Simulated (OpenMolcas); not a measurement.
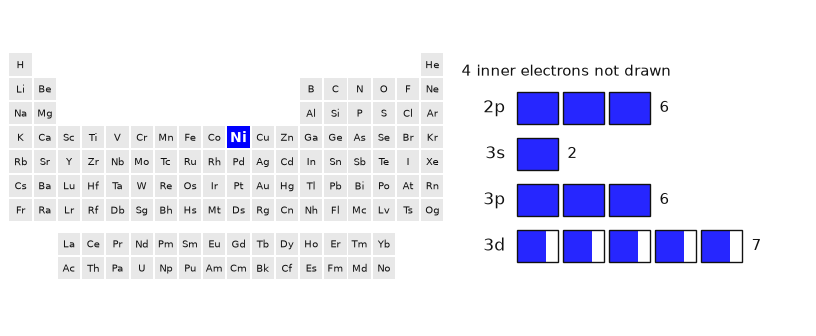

Left, the place of nickel in the periodic table; right, the outer shells of the leading configuration of the lowest level: a box for each of the 2l + 1 orbitals, shaded by the share of the shell that is filled, with the electron count at the right.

**Run report: Ni³⁺, multiconfigurational calculation**

- system: Ni³⁺, among 4 point charges of −1.5 e at 1.87 Å, square (D4h), whose field is part of the energies.
- method: state-averaged CASSCF, active space 7 electrons in the shell 3d, basis ANO-RCC-VDZP, DKH2 scalar Hamiltonian, spin-orbit coupling by RASSI with atomic mean-field integrals (OpenMolcas)

The input:
```
&GATEWAY
Coord
1

Ni 0.0 0.0 0.0
Basis=ANO-RCC-VDZP
Group=XYZ
NoMove
AngMom=0.0 0.0 0.0
AMFI
XField
2 Angstrom 0
1.870000 0.000000 0.000000 -1.500000
0.000000 1.870000 0.000000 -1.500000
&SEWARD
&RASSCF
FileOrb=start.orb
Symmetry=1
Spin=4
nActEl=7 0 0
Inactive=3 6
Ras2=5 0
CIRoot=10 10 1
SDav=10
CIMx=300
Iter=120 100
PrWF=0.3
OrbListing=Nothing
MaxOrb=0
>>> COPY $Project.JobIph JOB001
&RASSCF
FileOrb=start.orb
Symmetry=1
Spin=2
nActEl=7 0 0
Inactive=3 6
Ras2=5 0
CIRoot=40 40 1
SDav=40
CIMx=300
Iter=120 100
PrWF=0.3
OrbListing=Nothing
MaxOrb=0
>>> COPY $Project.JobIph JOB002
&RASSI
NrOfJobIphs=2 10 40
1 2 3 4 5 6 7 8 9 10
1 2 3 4 5 6 7 8 9 10 11 12 13 14 15 16 17 18 19 20 21 22 23 24 25 26 27
28 29 30 31 32 33 34 35 36 37 38 39 40
IphNames
JOB001
JOB002
EJob
SpinOrbit
DIPRint=1.0
SOCoupling=1000.0
Subsets=2
Property=9
'ANGMOM' 1 'ANGMOM' 2 'ANGMOM' 3 'MLTPL  1' 1 'MLTPL  1' 2 'MLTPL  1' 3
'AMFI' 1 'AMFI' 2 'AMFI' 3
SOProperty=3
'ANGMOM' 1 'ANGMOM' 2 'ANGMOM' 3
```

The file start.orb holds starting orbitals from an earlier step. A driver script formed the levels outside the program, from RASSI's spin-orbit matrix and the active-space energies, averaged over the components of each term or state.

Hardware: 1 thread of Arm Neoverse V1, 24 GiB of memory available, shared host.

Command:
```bash
OMP_NUM_THREADS=1 MOLCAS_MEM=1689 MOLCAS_PROJECT=a pymolcas a.inp > a.log  # once for each step of the input, in one work folder
```

Log (extracts):
```
--- SEWARD ---
Basis set label: NI.ANO-RCC...5S4P2D1F.

      Electronic valence basis set:
      ------------------
      Associated Effective Charge  28.000000 au
      Associated Actual Charge     28.000000 au
      Nuclear Model: Point charge

      Shell  nPrim  nBasis  Cartesian Spherical Contaminant
         s      21       5        X
         p      15       4        X
         d      10       2                 X
         f       6       1                 X
                  Relativistic Douglas-Kroll-Hess integrals:
                    - DKH order of Hamiltonian: 2
                    - DKH order of Properties : 0
                  Atomic mean-field integrals
--- RASSCF ---
Wave function specifications:
      -----------------------------

      Number of closed shell electrons          18
      Number of electrons in active shells       7
      Max number of holes in RAS1 space          0
      Max nr of electrons in RAS3 space          0
      Number of inactive orbitals                9
      Number of active orbitals                  5
      Number of secondary orbitals              20
      Spin quantum number                      1.5
      State symmetry                             1
Orbital specifications:
      -----------------------

      Symmetry species                           1   2
                                                ag  au
      Frozen orbitals                            0   0
      Inactive orbitals                          3   6
      Active orbitals                            5   0
      RAS1 orbitals                              0   0
      RAS2 orbitals                              5   0
      RAS3 orbitals                              0   0
      Secondary orbitals                         7  13
      Deleted orbitals                           0   0
      Number of basis functions                 15  19
      Number of CSFs                            10
      Number of root(s) required                10
      Iter CI   SX   CI       RASSCF       Energy    max ROT     max BLB   max BLB  Level Ln srch  Step   QN
          iter iter root      energy       change     param      element    value   shift minimum  type update
 Nr of preliminary CI iterations:   1
      Total energies have been shifted. Add                -1000.00 au
        1   1    7    0  -521.62446842    0.00E+00  -1.72E-01*   8  15 1  7.00E-01*  0.00   0.00    SX    NO
        2   1    7    0  -521.93754597   -3.13E-01* -8.50E-02    6  12 2  4.35E-01*  0.00   0.00    SX    NO
        3   1    6    0  -521.97787147   -4.03E-02* -6.52E-02    5  11 2 -2.37E-01*  0.00   0.00    SX    NO
        4   1    7    0  -521.99988583   -2.20E-02* -4.98E-02    6  12 2  1.88E-01*  0.00   0.00    SX    NO
        5   1    6    0  -522.00864368   -8.76E-03* -2.00E-02    5  11 2 -1.44E-01*  0.00   0.56    LS   YES
        6   1    6    0  -522.02445540   -1.58E-02*  2.39E-03    8  15 1  1.14E-02*  0.00   1.10    QN   YES
        7   1    5    0  -522.02459633   -1.41E-04*  1.72E-04    6  12 2  1.02E-03*  0.00   0.97    QN   YES
        8   1    4    0  -522.02459666   -3.28E-07*  2.35E-05    6  12 2  1.12E-04*  0.00   1.06    QN   YES
        9   1    3    0  -522.02459667   -5.24E-09  -4.29E-06    6  10 1 -5.04E-06   0.00   0.97    QN   YES
      Convergence after  9 iterations
       10   1    3    0  -522.02459667   -5.07E-11  -4.29E-06    6  12 2 -4.22E-07   0.00   0.97    QN   YES
      Natural orbitals and occupation numbers for root  1
      sym 1:   1.000000   1.931700   1.068300   1.931700   1.068300
      Natural orbitals and occupation numbers for root  2
      sym 1:   1.000000   1.887720   1.112280   1.887720   1.112280
      Natural orbitals and occupation numbers for root  3
      sym 1:   1.887720   1.887720   1.000000   1.112280   1.112280
::    RASSCF root number  1 Total energy:  -1522.07052485
::    RASSCF root number  2 Total energy:  -1522.06689656
::    RASSCF root number  3 Total energy:  -1522.06689656
::    RASSCF root number  4 Total energy:  -1522.05838152
::    RASSCF root number  5 Total energy:  -1522.04420263
::    RASSCF root number  6 Total energy:  -1522.04251420
::    RASSCF root number  7 Total energy:  -1522.04251420
::    RASSCF root number  8 Total energy:  -1521.96834178
::    RASSCF root number  9 Total energy:  -1521.96834178
::    RASSCF root number 10 Total energy:  -1521.91735257
--- RASSCF ---
Wave function specifications:
      -----------------------------

      Number of closed shell electrons          18
      Number of electrons in active shells       7
      Max number of holes in RAS1 space          0
      Max nr of electrons in RAS3 space          0
      Number of inactive orbitals                9
      Number of active orbitals                  5
      Number of secondary orbitals              20
      Spin quantum number                      0.5
      State symmetry                             1
Orbital specifications:
      -----------------------

      Symmetry species                           1   2
                                                ag  au
      Frozen orbitals                            0   0
      Inactive orbitals                          3   6
      Active orbitals                            5   0
      RAS1 orbitals                              0   0
      RAS2 orbitals                              5   0
      RAS3 orbitals                              0   0
      Secondary orbitals                         7  13
      Deleted orbitals                           0   0
      Number of basis functions                 15  19
      Number of CSFs                            40
      Number of root(s) required                40
      Iter CI   SX   CI       RASSCF       Energy    max ROT     max BLB   max BLB  Level Ln srch  Step   QN
          iter iter root      energy       change     param      element    value   shift minimum  type update
 Nr of preliminary CI iterations:   1
      Total energies have been shifted. Add                -1000.00 au
        1   1    5    0  -521.88535626    0.00E+00  -4.81E-03    8  15 1 -1.49E-02*  0.00   0.00    SX    NO
        2   1    6    0  -521.88558700   -2.31E-04* -2.90E-03    4  12 2 -1.69E-02*  0.00   0.00    SX    NO
        3   1    6    0  -521.88564466   -5.77E-05* -2.49E-03    4  12 2  1.13E-02*  0.00   0.00    SX    NO
        4   1    6    0  -521.88567995   -3.53E-05*  2.01E-03    4  12 2 -9.57E-03*  0.00   0.00    SX    NO
        5   1    6    0  -521.88570365   -2.37E-05*  8.96E-04    4  12 2  7.74E-03*  0.00   0.55    LS   YES
        6   1    4    0  -521.88574958   -4.59E-05*  6.68E-06    8  15 1 -3.11E-05   0.00   1.01    QN   YES
        7   1    3    0  -521.88574959   -1.68E-09   3.62E-07    6  10 2 -3.27E-06   0.00   1.03    QN   YES
      Convergence after  7 iterations
        8   1    3    0  -521.88574959   -7.05E-12   3.62E-07    6  10 2 -5.13E-07   0.00   1.03    QN   YES
      Natural orbitals and occupation numbers for root  1
      sym 1:   0.522950   1.157940   1.822636   1.673838   1.822636
      Natural orbitals and occupation numbers for root  2
      sym 1:   1.155105   1.753274   1.246716   1.091632   1.753274
      Natural orbitals and occupation numbers for root  3
      sym 1:   0.566202   1.690024   1.785970   1.720751   1.237053
::    RASSCF root number  1 Total energy:  -1521.97357488
::    RASSCF root number  2 Total energy:  -1521.96990415
::    RASSCF root number  3 Total energy:  -1521.96874002
::    RASSCF root number  4 Total energy:  -1521.96874002
::    RASSCF root number  5 Total energy:  -1521.96397192
::    RASSCF root number  6 Total energy:  -1521.96151295
::    RASSCF root number  7 Total energy:  -1521.96151295
::    RASSCF root number  8 Total energy:  -1521.95766396
::    RASSCF root number  9 Total energy:  -1521.95499452
::    RASSCF root number 10 Total energy:  -1521.95194242
::    RASSCF root number 11 Total energy:  -1521.95194242
::    RASSCF root number 12 Total energy:  -1521.94101774
::    RASSCF root number 13 Total energy:  -1521.94101774
::    RASSCF root number 14 Total energy:  -1521.93797805
::    RASSCF root number 15 Total energy:  -1521.93242593
::    RASSCF root number 16 Total energy:  -1521.93174854
::    RASSCF root number 17 Total energy:  -1521.92219839
::    RASSCF root number 18 Total energy:  -1521.92219839
::    RASSCF root number 19 Total energy:  -1521.92123366
::    RASSCF root number 20 Total energy:  -1521.92053667
::    RASSCF root number 21 Total energy:  -1521.91488255
::    RASSCF root number 22 Total energy:  -1521.90900008
::    RASSCF root number 23 Total energy:  -1521.90835876
::    RASSCF root number 24 Total energy:  -1521.90835876
::    RASSCF root number 25 Total energy:  -1521.90763543
::    RASSCF root number 26 Total energy:  -1521.90599340
::    RASSCF root number 27 Total energy:  -1521.90071399
::    RASSCF root number 28 Total energy:  -1521.90071399
::    RASSCF root number 29 Total energy:  -1521.83532558
::    RASSCF root number 30 Total energy:  -1521.83532558
--- RASSI ---
SPIN-FREE ENERGIES:
  (Shifted by EMIN (a.u.) =      -1522.0705248479)

 SF State       Relative EMIN(au)   Rel lowest level(eV)    D:o, cm**(-1)      L_eff

     1             0.0000000000        0.0000000000              0.0000         2.9
     2             0.0036282849        0.0987306622            796.3165         2.9
     3             0.0036282849        0.0987306622            796.3165         2.9
     4             0.0121433302        0.3304368494           2665.1529         3.0
     5             0.0263222139        0.7162639287           5777.0582         3.0
     6             0.0280106453        0.7622084892           6147.6261         3.0
     7             0.0280106453        0.7622084892           6147.6261         3.0
    11             0.0969499659        2.6381429683          21278.0580         4.1
    12             0.1006206940        2.7380285699          22083.6897         4.1
    13             0.1017848312        2.7697063569          22339.1883         4.0
    14             0.1017848312        2.7697063569          22339.1883         4.0
     9             0.1021830708        2.7805430073          22426.5918         1.2
     8             0.1021830708        2.7805430073          22426.5918         1.2
    15             0.1065529299        2.8994529320          23385.6650         4.0
    16             0.1090119019        2.9663649682          23925.3470         4.6
    17             0.1090119019        2.9663649682          23925.3470         4.6
    18             0.1128608915        3.0711013118          24770.1026         3.9
    19             0.1155303232        3.1437402487          25355.9751         4.0
    20             0.1185824283        3.2267922582          26025.8347         4.2
    21             0.1185824283        3.2267922582          26025.8347         4.2
    22             0.1295071086        3.5240679546          28423.5249         2.3
    23             0.1295071086        3.5240679546          28423.5249         2.3
    24             0.1325467998        3.6067821663          29090.6600         3.3
    25             0.1380989152        3.7578629230          30309.2085         3.7
    26             0.1387763104        3.7762957840          30457.8796         4.8
    27             0.1483264533        4.0361684103          32553.8937         4.9
    28             0.1483264533        4.0361684103          32553.8937         4.9
    29             0.1492911886        4.0624201950          32765.6286         4.4
    30             0.1499881786        4.0813862615          32918.6002         2.3
    10             0.1531722744        4.1680299217          33617.4285         1.1
    31             0.1556422958        4.2352426259          34159.5355         3.2
    32             0.1615247673        4.3953128307          35450.5888         3.0
    33             0.1621660876        4.4127640451          35591.3423         4.8
    34             0.1621660876        4.4127640451          35591.3423         4.8
    35             0.1628894176        4.4324468590          35750.0949         4.7
    36             0.1645314508        4.4771288576          36110.4795         4.2
    37             0.1698108543        4.6207887446          37269.1746         1.8
    38             0.1698108543        4.6207887446          37269.1746         1.8
    39             0.2351992632        6.4000979950          51620.2716         3.1
    40             0.2351992632        6.4000979950          51620.2716         3.1
Eigenvalues of complex Hamiltonian:
   -----------------------------------
  (Shifted by EMIN (a.u.) =      -1522.0705248479)

 SO State       Relative EMIN(au)   Rel lowest level(eV)    D:o, cm**(-1)     J-value

     1            -0.0037188000        0.0000000000              0.0000         4.3
     2            -0.0037188000        0.0000000000              0.0000         4.3
     3            -0.0026227348        0.0298254525            240.5585         4.0
     4            -0.0026227348        0.0298254525            240.5585         4.0
     5             0.0010114031        0.1287153835           1038.1596         3.3
     6             0.0010114031        0.1287153835           1038.1596         3.3
     7             0.0040730944        0.2120282483           1710.1232         3.2
     8             0.0040730944        0.2120282483           1710.1232         3.2
     9             0.0043051118        0.2183417624           1761.0451         2.7
    10             0.0043051118        0.2183417624           1761.0451         2.7
    11             0.0072469514        0.2983932966           2406.7042         2.1
    12             0.0072469514        0.2983932966           2406.7042         2.1
    13             0.0113508155        0.4100651271           3307.3983         2.4
    14             0.0113508155        0.4100651271           3307.3983         2.4
    15             0.0128894502        0.4519335103           3645.0896         2.4
    16             0.0128894502        0.4519335103           3645.0896         2.4
    17             0.0226267627        0.7168992832           5782.1827         1.7
    18             0.0226267627        0.7168992832           5782.1827         1.7
    19             0.0250018557        0.7815288558           6303.4553         2.6
    20             0.0250018557        0.7815288558           6303.4553         2.6
    21             0.0250140760        0.7818613860           6306.1374         3.2
    22             0.0250140760        0.7818613860           6306.1374         3.2
    23             0.0285369887        0.8777247256           7079.3273         1.8
    24             0.0285369887        0.8777247256           7079.3273         1.8
    25             0.0306105473        0.9341491299           7534.4209         1.7
    26             0.0306105473        0.9341491299           7534.4209         1.7
    27             0.0336220270        1.0160956654           8195.3642         1.2
    28             0.0336220270        1.0160956654           8195.3642         1.2
    29             0.0948262948        2.6815486375          21628.1484         2.6
    30             0.0948262948        2.6815486375          21628.1484         2.6
    31             0.0987948861        2.7895395089          22499.1535         2.5
    32             0.0987948861        2.7895395089          22499.1535         2.5
    33             0.0994907179        2.8084740555          22651.8709         3.0
    34             0.0994907179        2.8084740555          22651.8709         3.0
    35             0.1001582559        2.8266386902          22798.3786         1.4
    36             0.1001582559        2.8266386902          22798.3786         1.4
    37             0.1011115434        2.8525789634          23007.6010         2.4
    38             0.1011115434        2.8525789634          23007.6010         2.4
    39             0.1017590204        2.8701977118          23149.7058         1.8
    40             0.1017590204        2.8701977118          23149.7058         1.8
    41             0.1031268846        2.9074191915          23449.9172         1.4
Weights of the five most important spin-orbit-free states for each spin-orbit state.

 SO State  Total energy (au)           Spin-free states, spin, and weights
 -------------------------------------------------------------------------------------------------------
    1        -0.003719       1 1.5  0.6874    2 1.5  0.1526    3 1.5  0.1526    4 1.5  0.0044   19 0.5  0.0013
    2        -0.003719       1 1.5  0.6874    3 1.5  0.1526    2 1.5  0.1526    4 1.5  0.0044   19 0.5  0.0013
    3        -0.002623       1 1.5  0.6430    2 1.5  0.1693    3 1.5  0.1693    4 1.5  0.0145    5 1.5  0.0015
    4        -0.002623       1 1.5  0.6430    3 1.5  0.1693    2 1.5  0.1693    4 1.5  0.0145    5 1.5  0.0015
    5         0.001011       3 1.5  0.4576    2 1.5  0.4576    4 1.5  0.0584    1 1.5  0.0152    5 1.5  0.0077
    6         0.001011       3 1.5  0.4576    2 1.5  0.4576    4 1.5  0.0584    1 1.5  0.0152    5 1.5  0.0077
    7         0.004073       2 1.5  0.4578    3 1.5  0.4578    4 1.5  0.0483    1 1.5  0.0322    6 1.5  0.0012
    8         0.004073       2 1.5  0.4578    3 1.5  0.4578    4 1.5  0.0483    1 1.5  0.0322    6 1.5  0.0012
    9         0.004305       1 1.5  0.3358    3 1.5  0.3034    2 1.5  0.3034    4 1.5  0.0489    5 1.5  0.0061
   10         0.004305       1 1.5  0.3358    3 1.5  0.3034    2 1.5  0.3034    4 1.5  0.0489    5 1.5  0.0061
   11         0.007247       2 1.5  0.3367    3 1.5  0.3367    1 1.5  0.2626    4 1.5  0.0532    6 1.5  0.0041
   12         0.007247       3 1.5  0.3367    2 1.5  0.3367    1 1.5  0.2626    4 1.5  0.0532    6 1.5  0.0041
```

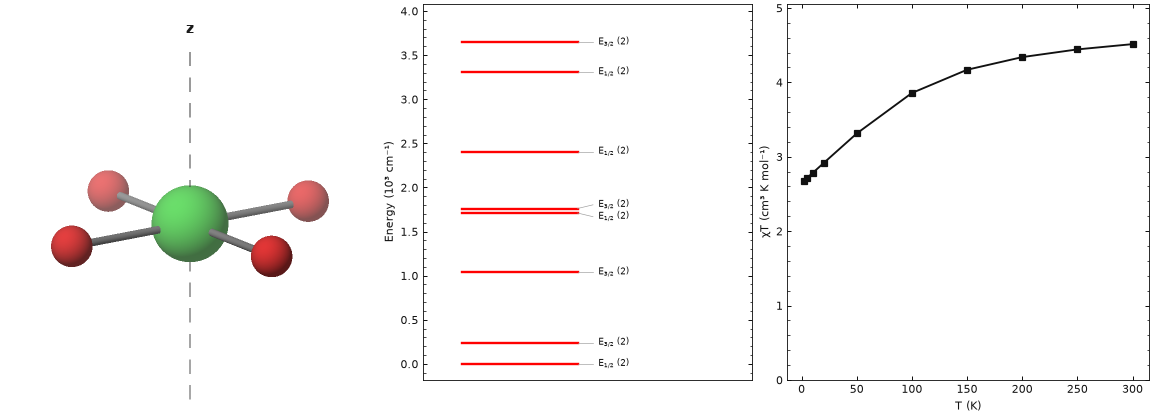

Ni³⁺ (3d⁷) among 4 point charges of −1.5 e at 1.87 Å, arranged as: square (D4h), with its levels and susceptibility. Labels give the representation in O, Td, D4 or D3 as the site allows (double group for half-integer spin) where it could be assigned and, in brackets, the degeneracy; spin-free states, where drawn, share the zero of the spin-orbit levels. Powder susceptibility by Van Vleck's formula. The ground level is E₁/₂, a Kramers doublet, 100 % from states of spin multiplicity 4. Its principal g values are 1.75, 6.39 and 6.39, easy-plane. The next level lies at 241 cm⁻¹ (E₃/₂). χT is 2.67 cm³ K mol⁻¹ at 2 K and 4.51 at 300 K, an effective moment of 6.01 μB.

Summary:

- outcome: converged
- energy of the lowest spin-free term: −1522.07052 hartree
- energy of the lowest spin-orbit level: −1522.07424 hartree
- largest spread among components of a term: 0.0 cm⁻¹
- wall time: 9.9 s

Remarks:

Without dynamic correlation the splittings between terms come out too large, often by 20 to 50 %. Limits: point charges lack covalency, field too small at true ligand charges; small active space favours high spin, ground spin may be wrong.
